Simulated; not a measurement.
**FeAs2 (Lollingite): spin-orbit coupling beyond the local functionals**

Aim: the spin-orbit change of the gap of FeAs2 (Lollingite).

Main program and level: unnamed code; density functionals with and without spin-orbit coupling, plane waves, PAW.

**What was measured.**

- Gap 0.2 eV: transport gap from activated resistivity above 200 K, current along a; electrical resistivity, Arrhenius fit; bulk crystal (single crystal grown by chemical vapor transport) (“Huge Thermoelectric Power Factor: FeSb2 versus FeAs2 and RuSb2”, 2009, arxiv:0910.0784).

Most raw output is cut from this account.

## Step 1: Set-up

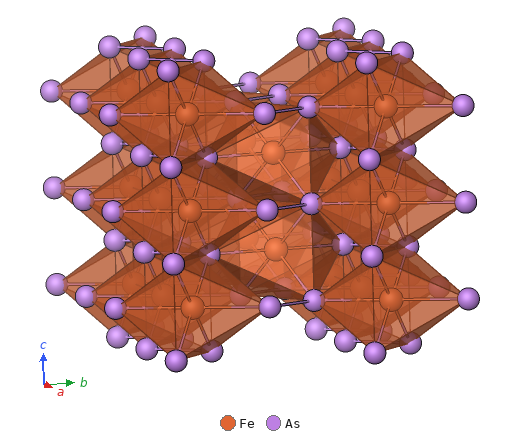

Start, viewed slightly off an axis; iron orange, arsenic purple. 2×1×2 cells are drawn. Some periodic images of atoms are drawn too.

The cell and positions come from the Crystallography Open Database and are kept as given unless a step says otherwise. The default PAW set here is soft_2. Its files were made with PBE.

## Step 2: HSE06, 2×2×4 mesh

This step: DFT, HSE06, plane waves, PAW.

Contents of input.yaml:

```yaml
crystal:
  lattice:
    - [5.3012, 0.0, 0.0]
    - [0.0, 5.9858, 0.0]
    - [0.0, 0.0, 2.8822]
  atoms:
    - { symbol: Fe, position: [0.0, 0.0, 0.0] }
    - { symbol: Fe, position: [0.5, 0.5, 0.5] }
    - { symbol: As, position: [0.1763, 0.3624, 0.0] }
    - { symbol: As, position: [0.8237, 0.6376, 0.0] }
    - { symbol: As, position: [0.6763, 0.1376, 0.5] }
    - { symbol: As, position: [0.3237, 0.8624, 0.5] }
kpoints:
  mp_grid: { grid: [2, 2, 4] }
  band_path:
    path:
      - [0.0, 0.0, 0.0]
      - [0.5, 0.0, 0.0]
      - [0.5, 0.5, 0.0]
      - [0.0, 0.5, 0.0]
      - [0.0, 0.0, 0.5]
      - [0.5, 0.0, 0.5]
      - [0.5, 0.5, 0.5]
      - [0.0, 0.5, 0.5]
      - [0.0, 0.5, 0.2]
      - [0.0, 0.0, 0.3]
      - [0.0, 0.25, 0.25]
    npoints: 1
hamiltonian:
  xc: hse06
scf:
  occupations: { method: fixed }
  n_extra_bands: 6
output:
  eigenvalues: true
  write_density: true
  write_potential: true
  elf: true
  volumetric_format: npy
```

Run with:

```sh
$ dft run input.yaml --threads 3 --pin off --max-ram 92160MiB --backend cuda --events-out ev --progress --plain --runs-dir out --devices 1 --max-vram 13GiB
```

It took 22 s on 1 × NVIDIA H100 80GB HBM3 (shared by 6 runs) with 3 threads of AMD EPYC 7R13 (Zen 3), shared host; peak memory 1.2 GiB; 27 s of CPU time.

This step gave:

```yaml
gap: 1.326 eV
valence_top_at: R
conduction_bottom_at: k = (0.000, 0.000, 0.250)
least_direct_gap: 1.683 eV
exact_exchange_fraction: 0.25
```

The gap is indirect, with the least direct gap 0.36 eV higher.

## Step 3: HSE06+SOC, 2×2×4 mesh

The many-body steps leave out spin-orbit coupling, so its effect is taken from a two-component run, with twice the bands.

This step: DFT, HSE06 with spin-orbit coupling, plane waves, PAW.

input.yaml: that of step 2 with these lines changed.

```diff
@@ -31,4 +31,7 @@
 scf:
-  occupations: { method: fixed }
-  n_extra_bands: 6
+  occupations: { method: fermi_dirac, width: 0.02 }
+  n_extra_bands: 12
+magnetization:
+  noncollinear: true
+  spin_orbit: true
 output:
```

Wall time 93 s (1 × NVIDIA H100 80GB HBM3 (shared by 6 runs) with 3 threads); peak memory 1.8 GiB; 2.9 min of CPU time.

This step gave:

- gap: 1.335 eV
- valence top at: R
- conduction bottom at: k = (0.000, 0.000, 0.250)
- least direct gap: 1.683 eV
- exact-exchange fraction: 0.25

The gap stands +0.01 eV against HSE06.

## Step 4: Together

Times are wall times on 1 × NVIDIA H100 80GB HBM3 (shared by 6 runs) with 3 threads of AMD EPYC 7R13 (Zen 3), shared host, good to a factor of about two.

```tsv
level	gap (eV)	with coupling (eV)	change (eV)	time	with coupling
HSE06	1.33	1.33	+0.01	22 s	93 s
```

## Step 5: Summary of results

| Property | Result |
| --- | --- |
| HSE06 | 1.33 eV |
| HSE06+SOC | 1.33 eV |

What this shows: Spin-orbit coupling changes the gap by +0.01 eV and the least direct gap by −0.0001 eV. Against experiment, by HSE06+SOC: the gap of 1.33 eV lies +1.13 eV from the measured 0.2 eV (transport, 2009). The lattice is static and excitons are left out. The runs have no spin polarisation. For a closed low-spin shell that is the natural state; where a d or f shell is open it is a constraint, and the gap is then not the crystal's own.

[Paths, hosts, dates, memory and timing lines, banners, echoed tables and standing remarks are left out of the program output.]

[Logs are printed without paths, hosts, clocks, repeated set-up lines and the standing remarks that a program may print on its own settings, such as how far it seeks lower states.]

[Runs of the session that timed out or met a known fault of the program may be left out.]

[Cells called generated may have been cut or substituted from an entry of the Crystallography Open Database or the Materials Project.]

[Hosts, paths, dates, database ids (printed as entryN), source tags and the programs' standing remarks are cut or masked in the printed files.]
